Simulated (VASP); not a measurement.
# ZnS: electron bands

ZnS in the cubic space group F4̄3m, a = 5.404 Å. These bands were computed with r²SCAN in VASP (5 × 5 × 5 k-points). Zero is the top of the valence band.

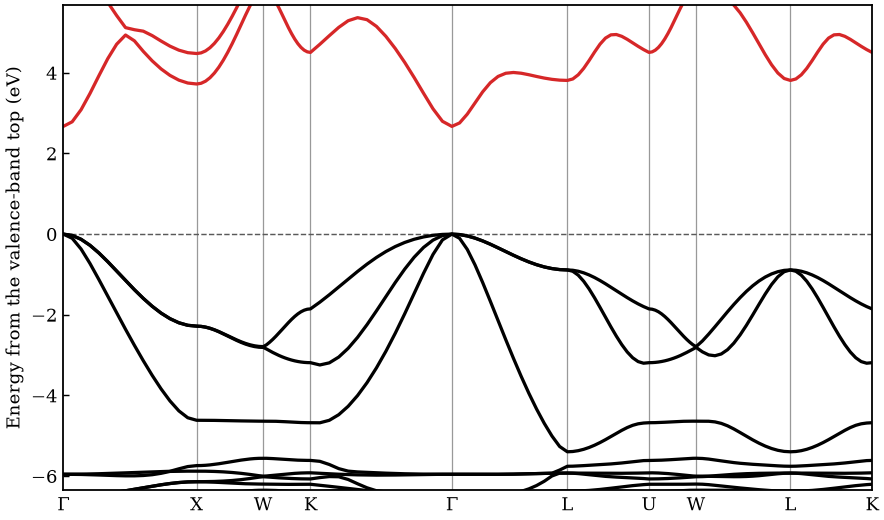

## Read from the plot

1. Where on the path does the valence band peak?
2. Where does the lowest empty state lie?
3. Is the gap on this path direct, and how large is it?

## Answers

1. At Γ.
2. At Γ.
3. Direct, 2.67 eV.

Run time: 2 min on 4 MPI ranks of AMD EPYC 7R43 (Zen 3), shared host (VASP, SCF and bands, r2SCAN, ZnS, 2 atoms, k-mesh 5×5×5, cutoff 400 eV).
